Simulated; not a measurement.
**HgF: single-point calculation**

System: HgF (4 atoms in the cell).
Method: DFT PBE, spin-orbit coupling, plane waves, PAW.

The structure derives from an entry of the Crystallography Open Database.

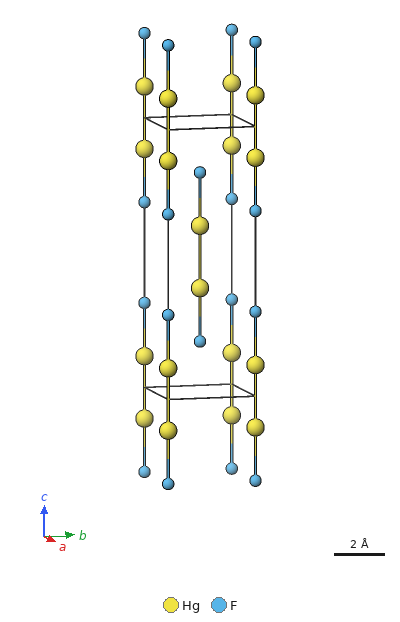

Fig. 1: The structure as given in the input (ball-and-stick view of the cell 2 times as large as that of the calculation, set on its symmetry axes, seen slightly off an axis).

### Input
```yaml
crystal:
  lattice:
    - [-1.8234442577, 1.8234442577, 5.489257193]
    - [1.8234442577, -1.8234442577, 5.489257193]
    - [1.8234442577, 1.8234442577, -5.489257193]
  atoms:
    - { symbol: Hg, position: [0.1156500205, 0.1156500205, 0.0] }
    - { symbol: Hg, position: [0.8843499795, 0.8843499795, 0.0] }
    - { symbol: F, position: [0.3132747392, 0.3132747392, 0.0] }
    - { symbol: F, position: [0.6867252608, 0.6867252608, 0.0] }
basis:
  ecutwfc: 420
  ecutrho_ratio: 4
kpoints:
  mp_grid: { grid: [10, 10, 10] }
hamiltonian:
  xc: pbe
scf:
  occupations: { method: gaussian, width: 0.05 }
output:
  forces: true
  stress: true
  eigenvalues: true
  populations: true
  eigenstates:
    kpoints:
      - [0.0625, -0.0625, -0.5]
      - [0.059017478, -0.059017478, -0.496517478]
      - [0.065982522, -0.065982522, -0.503482522]
      - [0.065982522, -0.065982522, -0.496517478]
      - [0.059017478, -0.059017478, -0.503482522]
      - [0.072983709, -0.052016291, -0.510483709]
      - [0.052016291, -0.072983709, -0.489516291]
      - [0.0625, -0.0625, -0.49507497]
      - [0.0625, -0.0625, -0.50492503]
      - [0.067450587, -0.052624383, -0.504950587]
      - [0.057549413, -0.072375617, -0.495049413]
      - [0.072375617, -0.057549413, -0.504950587]
      - [0.052624383, -0.067450587, -0.495049413]
      - [0.068552772, -0.056447228, -0.502031502]
      - [0.056447228, -0.068552772, -0.497968498]
      - [-0.5, -0.5, -0.5]
      - [-0.503482522, -0.496517478, -0.496517478]
      - [-0.496517478, -0.503482522, -0.503482522]
      - [-0.496517478, -0.503482522, -0.496517478]
      - [-0.503482522, -0.496517478, -0.503482522]
      - [-0.489516291, -0.489516291, -0.510483709]
      - [-0.510483709, -0.510483709, -0.489516291]
      - [-0.5, -0.5, -0.49507497]
      - [-0.5, -0.5, -0.50492503]
      - [-0.495049413, -0.490124383, -0.504950587]
      - [-0.504950587, -0.509875617, -0.495049413]
      - [-0.490124383, -0.495049413, -0.504950587]
      - [-0.509875617, -0.504950587, -0.495049413]
      - [-0.493947228, -0.493947228, -0.502031502]
      - [-0.506052772, -0.506052772, -0.497968498]
    de_dk: true
    e_range: [-1.327189979401, 1.330624912799]
magnetization:
  noncollinear: true
  spin_orbit: true
```

Hardware: 8 threads of Arm Neoverse V1, 24 GiB of memory available, shared host.

Launch command:
```bash
dft run input.yaml --threads 8 --pin off --max-ram 15360MiB --backend cpu --events-out ev --progress --plain --runs-dir out
```

### The program's output
```
basis.fft_grid_basis auto: the FFT boxes are laid along the combinations [[1, 0, 1], [0, 1, 1], [0, 0, 1]] of the cell's own vectors, 3.647, 3.647 and 6.065 Å long. The dense box has 25×25×45 points. Along the cell's own vectors, as sized, it would have 45×45×45, 3.24 times as many. Of the 16 symmetry operations that the crystal satisfies within crystal.symmetry.tolerance (time reversal apart; of a slab, those that keep its plane) the dense box along the cell's own vectors carries 16, and the one as laid loses 12 of those. basis.fft_grid_basis: typed keeps the cell's own vectors: state it where this run's energies or levels are differenced outside the engine with another run's, or held beside a run that keeps those vectors.
Engine: dft, aarch64-unknown-linux-gnu
Pseudopotentials: kind: paw_fr
Pseudopotential: Hg, paw_fr, valence charge 20, recommended cutoff 420 eV (normal), Hg.paw#standard-fr
Pseudopotential: F, paw_fr, valence charge 7, recommended cutoff 420 eV (normal), F.paw#standard-fr
Functional definition: PBE
  parameter kappa = 0.804
  parameter beta = 0.06672455060314922
  exchange = pbe_x(kappa = kappa, mu = beta*pi^2/3)
  correlation = pbe_c(beta = beta)
non-collinear run that drives no moment, with spin-orbit: no starting moment large enough to seed its density (crystal.atoms[].spin), no starting occupations that ask for one, no magnetisation constraint and no magnetic field, so the semilocal B_xc is pinned to zero
Crystal: 4 atoms, lattice volume = 73.006 Å³
Basis set: ecut = 420 eV, 1423 PW (Γ), FFT grids on a1+a3, a2+a3, a3, exchange–correlation on 50×50×90 points (8 copies of the dense FFT grid, shifted against one another)
Bands: 66, of which v1, the nominal top of the filled ones, is band 54 counted from 1 (53 counted from 0)
Symmetry: 16 space group operations + 16 with time reversal
Magnetic group: BNS 139.532 (UNI 1192), of the structure as read, at distance tolerance 4.2e-5 Å
k-points: 102 of 1000
Projection manifold: j_resolved (fully-relativistic pseudo-atomic orbitals)
Non-local potential: Hg, projectors of the file, l = 0: 3, l = 1: 4, l = 2: 4, l = 3: 2
Non-local potential: F, projectors of the file, l = 0: 2, l = 1: 4, l = 2: 2
PAW form: soft (Blöchl's): semilocal exchange-correlation on the pseudo side does not see the compensation charge
PAW one-centre angular grid: Hg, 590 points (default); XC on 64 Gauss nodes
PAW one-centre angular grid: F, 110 points (default); XC on 64 Gauss nodes
Initial density: superposition of atomic densities (chi_scale 0.1, normalization cell, long waves kept (reshape's long-wave potential 0.75 eV rms))
Initial wavefunctions: pseudopotential atomic-orbital guess
Functional: x = pbe(κ = 0.804, μ = 0.2195149727645171), c = pbe(β = 0.06672455060314922)
SCF iter   1: F=—  HF=-29335.794694 eV  |F-HF|=—  |Δ(HF+E_count)|=         —  Δρ=2.70e-1  dr2=6.42e1  dr2_m=0.00e0 (ungated)  ethr=3.10e-3  |M|=0.00e0 ∫|m|=0.00e0 μB  |m|>n=0.0e0 m-floor=0.0e0 τ_xc=0.0e0  β_m=0.30  ⟨swp⟩=7.1  Hψ=15880  notcnv=0  defer=104
preconditioner: auto → Kerker (q_TF=auto, 2.595 Å⁻¹)  [metal: Δε(μ)=0.014 eV  Ē_g=13.295 eV  σ=0.050 eV  W_gap=0.16  n_scr=24 (ndim 8)  ℏωp=26.8 eV  f_vac=0.096  D(μ)=0.62/eV (n_scr^D=2)]
spin=Noncollinear: Kerker preconditioning applied to the charge; magnetization (m_x, m_y, m_z) channels mix plain (no charge-response kernel on spin).
SCF iter   2: F=—  HF=-29326.597490 eV  |F-HF|=—  |Δ(HF+E_count)|=    9.20e0  Δρ=6.98e-2  dr2=9.31e0  dr2_m=0.00e0 (ungated)  ethr=3.10e-3  |M|=0.00e0 ∫|m|=0.00e0 μB  |m|>n=0.0e0 m-floor=0.0e0 τ_xc=0.0e0  β_m=0.34  ⟨swp⟩=4.0  Hψ=6899  notcnv=0  defer=634
preconditioner: auto → Resta (q_TF=auto, 2.595 Å⁻¹)  ε∞=5.0  [insulator: Δε(μ)=1.051 eV  Ē_g=13.465 eV  σ=0.050 eV  W_gap=1.00  n_scr=24 (ndim 8)  ℏωp=26.8 eV  f_vac=0.097  D(μ)=0.00/eV (n_scr^D=0)  ε∞_Penn≈5.0]
spin=Noncollinear: Resta preconditioning applied to the charge; magnetization (m_x, m_y, m_z) channels mix plain (no charge-response kernel on spin).
SCF iter   3: F=—  HF=-29324.881963 eV  |F-HF|=—  |Δ(HF+E_count)|=    1.72e0  Δρ=3.68e-2  dr2=2.95e0  dr2_m=0.00e0 (ungated)  ethr=3.10e-3  |M|=0.00e0 ∫|m|=0.00e0 μB  |m|>n=0.0e0 m-floor=0.0e0 τ_xc=0.0e0  β_m=0.61  ⟨swp⟩=2.7  Hψ=6074  notcnv=0  defer=620
SCF iter   4: F=—  HF=-29323.989103 eV  |F-HF|=—  |Δ(HF+E_count)|=   8.93e-1  Δρ=1.27e-2  dr2=9.98e-2  dr2_m=0.00e0 (ungated)  ethr=3.10e-3  |M|=0.00e0 ∫|m|=0.00e0 μB  |m|>n=0.0e0 m-floor=0.0e0 τ_xc=0.0e0  β_m=0.75  ⟨swp⟩=3.0  Hψ=6162  notcnv=0  defer=646
SCF iter   5: F=—  HF=-29323.975836 eV  |F-HF|=—  |Δ(HF+E_count)|=   1.33e-2  Δρ=2.92e-3  dr2=1.52e-2  dr2_m=0.00e0 (ungated)  ethr=1.85e-4  |M|=0.00e0 ∫|m|=0.00e0 μB  |m|>n=0.0e0 m-floor=0.0e0 τ_xc=0.0e0  β_m=0.87  ⟨swp⟩=3.0  Hψ=6518  notcnv=0  defer=646
SCF iter   6: F=—  HF=-29323.976839 eV  |F-HF|=—  |Δ(HF+E_count)|=   1.00e-3  Δρ=1.06e-3  dr2=7.92e-4  dr2_m=0.00e0 (ungated)  ethr=2.82e-5  |M|=0.00e0 ∫|m|=0.00e0 μB  |m|>n=0.0e0 m-floor=0.0e0 τ_xc=0.0e0  β_m=0.94  ⟨swp⟩=2.2  Hψ=4928  notcnv=0  defer=646
SCF iter   7: F=—  HF=-29323.977539 eV  |F-HF|=—  |Δ(HF+E_count)|=   7.00e-4  Δρ=2.07e-4  dr2=4.36e-5  dr2_m=0.00e0 (ungated)  ethr=1.47e-6  |M|=0.00e0 ∫|m|=0.00e0 μB  |m|>n=0.0e0 m-floor=0.0e0 τ_xc=0.0e0  β_m=0.97  ⟨swp⟩=2.0  Hψ=4732  notcnv=0  defer=646
SCF iter   8: F=—  HF=-29323.977597 eV  |F-HF|=—  |Δ(HF+E_count)|=   5.77e-5  Δρ=4.99e-5  dr2=3.86e-6  dr2_m=0.00e0 (ungated)  ethr=8.07e-8  |M|=0.00e0 ∫|m|=0.00e0 μB  |m|>n=0.0e0 m-floor=0.0e0 τ_xc=0.0e0  β_m=0.98  ⟨swp⟩=2.0  Hψ=4789  notcnv=0  defer=646
SCF iter   9: F=—  HF=-29323.977601 eV  |F-HF|=—  |Δ(HF+E_count)|=   4.40e-6  Δρ=1.49e-5  dr2=1.68e-7  dr2_m=0.00e0 (ungated)  ethr=7.15e-9  |M|=0.00e0 ∫|m|=0.00e0 μB  |m|>n=0.0e0 m-floor=0.0e0 τ_xc=0.0e0  β_m=0.99  ⟨swp⟩=2.0  Hψ=4777  notcnv=0  defer=646
SCF iter  10: F=—  HF=-29323.977602 eV  |F-HF|=—  |Δ(HF+E_count)|=   4.41e-7  Δρ=8.38e-6  dr2=4.03e-8  dr2_m=0.00e0 (ungated)  ethr=3.11e-10  |M|=0.00e0 ∫|m|=0.00e0 μB  |m|>n=0.0e0 m-floor=0.0e0 τ_xc=0.0e0  β_m=0.97  ⟨swp⟩=2.0  Hψ=4797  notcnv=0  defer=646
SCF iter  11: F=—  HF=-29323.977602 eV  |F-HF|=—  |Δ(HF+E_count)|=   4.82e-8  Δρ=5.28e-6  dr2=1.22e-8  dr2_m=0.00e0 (ungated)  ethr=7.46e-11  |M|=0.00e0 ∫|m|=0.00e0 μB  |m|>n=0.0e0 m-floor=0.0e0 τ_xc=0.0e0  β_m=0.84  ⟨swp⟩=2.0  Hψ=4981  notcnv=0  defer=646
SCF iter  12: F=—  HF=-29323.977602 eV  |F-HF|=—  |Δ(HF+E_count)|=   1.86e-9  Δρ=6.10e-7  dr2=2.17e-10  dr2_m=0.00e0 (ungated)  ethr=2.26e-11  |M|=0.00e0 ∫|m|=0.00e0 μB  |m|>n=0.0e0 m-floor=0.0e0 τ_xc=0.0e0  β_m=0.92  ⟨swp⟩=2.0  Hψ=4977  notcnv=0  defer=646
SCF iter  13: F=—  HF=-29323.977602 eV  |F-HF|=—  |Δ(HF+E_count)|=  8.69e-10  Δρ=1.52e-7  dr2=1.31e-11  dr2_m=0.00e0 (ungated)  ethr=1.00e-12  |M|=0.00e0 ∫|m|=0.00e0 μB  |m|>n=0.0e0 m-floor=0.0e0 τ_xc=0.0e0  β_m=0.96  ⟨swp⟩=2.0  Hψ=4711  notcnv=0  defer=646
SCF iter  14: F=-29323.977602 eV  HF=-29323.977602 eV  |F-HF|=7.28e-12  |Δ(HF+E_count)|=  3.64e-11  Δρ=2.76e-8  dr2=5.77e-13  dr2_m=0.00e0 (ungated)  ethr=1.00e-12  |M|=0.00e0 ∫|m|=0.00e0 μB  |m|>n=0.0e0 m-floor=0.0e0 τ_xc=0.0e0  ⟨swp⟩=12.6  Hψ=17034  notcnv=0
SCF 1 converged in 14 iterations: F = -29323.977602 eV  dr2 = 5.77e-13
  greatest PAW one-centre occupation: 1.000 electrons in one spin orbital (limit 2), on the Hg atom at site 1 (counted from 0), in its partial waves of l = 0
```

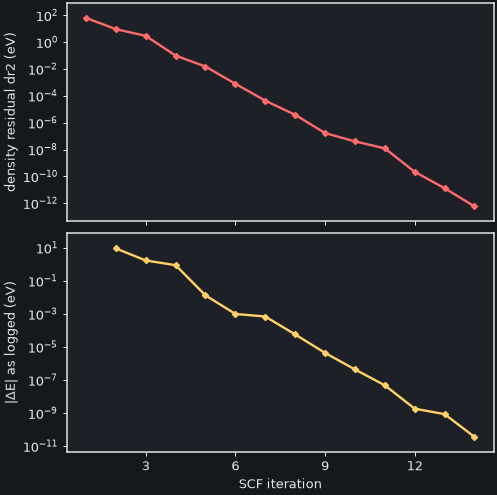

Fig. 2: Convergence of the self-consistent field: density residual dr2 and size of the energy change against the SCF iteration. The residual falls at every step.

```
NSCF: frozen V_eff on 30 k-points
SCF converged after 14 iterations
Magnetization: |M| = 0.0000 μB,  M = (+0.0000, +0.0000, +0.0000) μB
Absolute magnetization: 0.0000 μB (∫|m|)
  site 0: m = (+0.0000, +0.0000, +0.0000) μB, |m| = 0.0000 μB  (R = 0.89 Å)
  site 1: m = (+0.0000, +0.0000, +0.0000) μB, |m| = 0.0000 μB  (R = 0.89 Å)
  site 2: m = (+0.0000, +0.0000, +0.0000) μB, |m| = 0.0000 μB  (R = 0.89 Å)
  site 3: m = (+0.0000, +0.0000, +0.0000) μB, |m| = 0.0000 μB  (R = 0.89 Å)
Free energy (F): -29323.977602 eV
Harris-Foulkes:  -29323.977602 eV  (|F-HF|=7.28e-12)
Internal energy: -29323.977602 eV  (E = F + TS)
E sigma→0 (E₀):  -29323.977602 eV
Fermi energy:    8.806991 eV
--- Per-component energies (eV) ---
  E_band       = -975.999977
  E_kinetic    = 1619.565441
  E_local      = -6865.645820  (includes V_loc(G=0)·N_el)
  E_nonlocal   = 264.039250
  E_hartree    = 2867.429179
  E_xc         = -599.538539
  E_vxc        = -727.839876  (∫ρ·V_xc dr)
  E_paw        = -20350.023258  (= ΣΔE_a)
  E_vpaw       = -1000.983054  (= ΣTr[D̂ρ^β])
  E_aug_tail   = 0.005756  (compensation charges beyond the density's cutoff)
  E_ewald      = -6259.809612
  E_smearing   = -0.000000  (= −TS)
  E_closure    = 0.000000  (closes the sum)
  Σ components = -29323.977602   (vs F -29323.977602, Δ=0.00e0)
--- Forces (eV/Å), atoms counted from 1 ---
  atom   1  Hg    -0.00000000     0.00000000    -0.02660790
  atom   2  Hg     0.00000000     0.00000000     0.02660790
  atom   3  F     -0.00000000     0.00000000    -0.08137131
  atom   4  F      0.00000000    -0.00000000     0.08137131
  max |Σ_I F_I| component: 1.08e-17 eV/Å
--- Stress (GPa, compression-positive) ---
        3.637638      -0.000000      -0.000000
       -0.000000       3.637638       0.000000
       -0.000000       0.000000       2.613857
  P = ⅓ Tr σ = 3.2964 GPa (32.964 kbar)
--- Band table (eV; the first three rows and the last of 102) ---
  k-point 0: bands = ["-104.3202", "-104.3202", "-104.3110", "-104.3110", "-66.4209", "-66.4209", "-66.3959", "-66.3959", "-48.2882", "-48.2882", "-48.1412", "-48.1412", "-48.1165", "-48.1165", "-48.0956", "-48.0956", "-13.4983", "-13.4983", "-13.1030", "-13.1030", "1.1540", "1.1540", "2.3108", "2.3108", "2.4012", "2.4012", "2.4033", "2.4033", "3.2573", "3.2573", "3.8554", "3.8554", "3.8955", "3.8955", "3.9057", "3.9057", "4.2805", "4.2805", "4.4845", "4.4845", "4.5195", "4.5195", "4.7180", "4.7180", "5.4711", "5.4711", "5.8507", "5.8507", "5.9026", "5.9026", "6.0306", "6.0306", "6.1503", "6.1503", "11.7918", "11.7918", "14.1125", "14.1125", "16.9899", "16.9899", "18.4396", "18.4396", "20.2816", "20.2816", "20.5290", "20.5290"]
  k-point 1: bands = ["-104.3202", "-104.3202", "-104.3110", "-104.3110", "-66.4210", "-66.4210", "-66.3960", "-66.3960", "-48.2882", "-48.2882", "-48.1414", "-48.1414", "-48.1169", "-48.1169", "-48.0959", "-48.0959", "-13.4732", "-13.4732", "-13.1146", "-13.1146", "1.1765", "1.1765", "2.2725", "2.2725", "2.3791", "2.3791", "2.4092", "2.4092", "3.2253", "3.2253", "3.7415", "3.7415", "3.8633", "3.8633", "4.0007", "4.0007", "4.1494", "4.1494", "4.4766", "4.4766", "4.5296", "4.5296", "4.7567", "4.7567", "5.2962", "5.2962", "5.8830", "5.8830", "5.9624", "5.9624", "6.2072", "6.2072", "6.5913", "6.5913", "11.8978", "11.8978", "14.3112", "14.3112", "16.2530", "16.2530", "17.3745", "17.3745", "19.0986", "19.0986", "20.3338", "20.3338"]
  k-point 2: bands = ["-104.3202", "-104.3202", "-104.3109", "-104.3109", "-66.4211", "-66.4211", "-66.3961", "-66.3961", "-48.2882", "-48.2882", "-48.1418", "-48.1418", "-48.1180", "-48.1180", "-48.0969", "-48.0969", "-13.4089", "-13.4089", "-13.1468", "-13.1468", "1.2287", "1.2287", "2.1496", "2.1496", "2.3728", "2.3728", "2.3994", "2.3994", "3.1617", "3.1617", "3.6668", "3.6668", "3.7223", "3.7223", "3.9669", "3.9669", "4.0986", "4.0986", "4.4317", "4.4317", "4.6351", "4.6351", "4.8453", "4.8453", "5.4079", "5.4079", "5.8849", "5.8849", "6.0517", "6.0517", "6.5139", "6.5139", "7.2229", "7.2229", "12.1831", "12.1831", "14.5128", "14.5128", "15.2705", "15.2705", "16.0536", "16.0536", "17.8147", "17.8147", "18.8128", "18.8128"]
  k-point 101: bands = ["-104.3202", "-104.3202", "-104.3110", "-104.3110", "-66.4208", "-66.4208", "-66.3961", "-66.3961", "-48.2867", "-48.2867", "-48.1427", "-48.1427", "-48.1170", "-48.1170", "-48.0950", "-48.0950", "-13.4883", "-13.4883", "-13.1085", "-13.1085", "1.4392", "1.4392", "1.8140", "1.8140", "2.2703", "2.2703", "2.4292", "2.4292", "3.0522", "3.0522", "3.3515", "3.3515", "3.5301", "3.5301", "4.2174", "4.2174", "4.4728", "4.4728", "4.4930", "4.4930", "4.9464", "4.9464", "5.2536", "5.2536", "5.5575", "5.5575", "5.8543", "5.8543", "5.9126", "5.9126", "6.0082", "6.0082", "7.0186", "7.0186", "9.5376", "9.5376", "16.2147", "16.2147", "17.2969", "17.2969", "18.6959", "18.6959", "20.0763", "20.0763", "20.2397", "20.2397"]
--- Löwdin populations: 4 sites ---
  site symbol       q [e]
     0     Hg     19.1449
     1     Hg     19.1449
     2      F      7.6958
     3      F      7.6958
  spilling = 0.005901 (of n_electrons = 54.000000)
```

### File populations.tsv
```
# site	symbol	l	j	q
# orbitals = lowdin
# n_electrons = 54.000000
# spilling = 0.005901
0	Hg	0_5S	0.5	1.997016
0	Hg	0_6S	0.5	1.215434
0	Hg	1_5P	0.5	1.999742
0	Hg	1_5P	1.5	3.999267
0	Hg	2_5D	1.5	3.981367
0	Hg	2_5D	2.5	5.952076
1	Hg	0_5S	0.5	1.997016
1	Hg	0_6S	0.5	1.215434
1	Hg	1_5P	0.5	1.999742
1	Hg	1_5P	1.5	3.999267
1	Hg	2_5D	1.5	3.981367
1	Hg	2_5D	2.5	5.952076
2	F	0_2S	0.5	1.981243
2	F	1_2P	0.5	1.908704
2	F	1_2P	1.5	3.805835
3	F	0_2S	0.5	1.981243
3	F	1_2P	0.5	1.908704
3	F	1_2P	1.5	3.805835
```

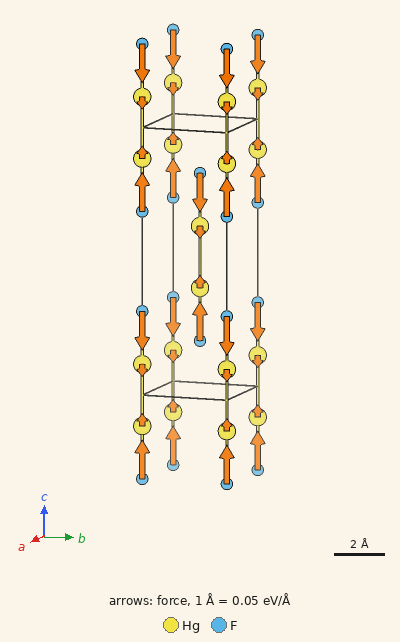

Fig. 3: Forces on the atoms as orange arrows (ball-and-stick view of the cell 2 times as large as that of the calculation, set on its symmetry axes, seen slightly off an axis). The largest act on F3, F4 (0.08 eV/Å); Hg1, Hg2 (0.03 eV/Å). Atoms are counted from 1 in the order of the input and aren't labelled in the picture. The geometry is not a stationary point of this energy.

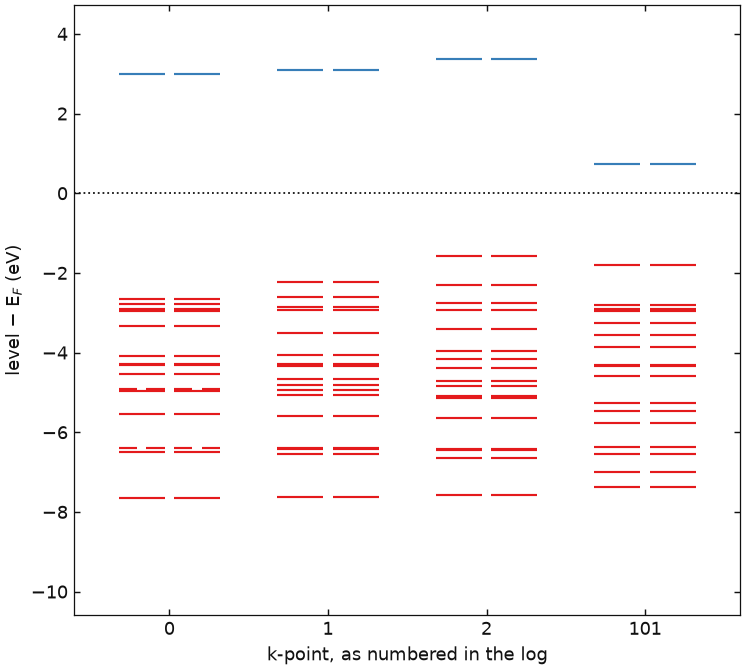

Fig. 4: Kohn–Sham levels near the Fermi level (dotted) at the few k-points that the log prints; levels within 0.02 eV of each other stand side by side. Among these points the highest filled and lowest empty levels are 2.31 eV apart; the gap on the full mesh, 1.46 eV, has an edge at a point that isn't printed.

### Results in brief

```json
{"quantity": "outcome", "value": "converged"}
{"quantity": "space group (tolerance 0.01 Å)", "value": "I4/mmm (139)"}
{"quantity": "electrons treated", "value": "54"}
{"quantity": "free energy", "value": "−29323.9776 eV"}
{"quantity": "Fermi energy", "value": "8.807 eV"}
{"quantity": "gap on the k-point mesh", "value": "1.46 eV"}
{"quantity": "net moment of the cell", "value": "0.00 μB"}
{"quantity": "integrated absolute moment", "value": "0.00 μB"}
{"quantity": "pressure", "value": "3.30 GPa"}
{"quantity": "largest force (length of the vector)", "value": "0.081 eV/Å"}
{"quantity": "wall time", "value": "25 s (CPU time 3.2 min)"}
{"quantity": "peak memory", "value": "1.2 GiB"}
```
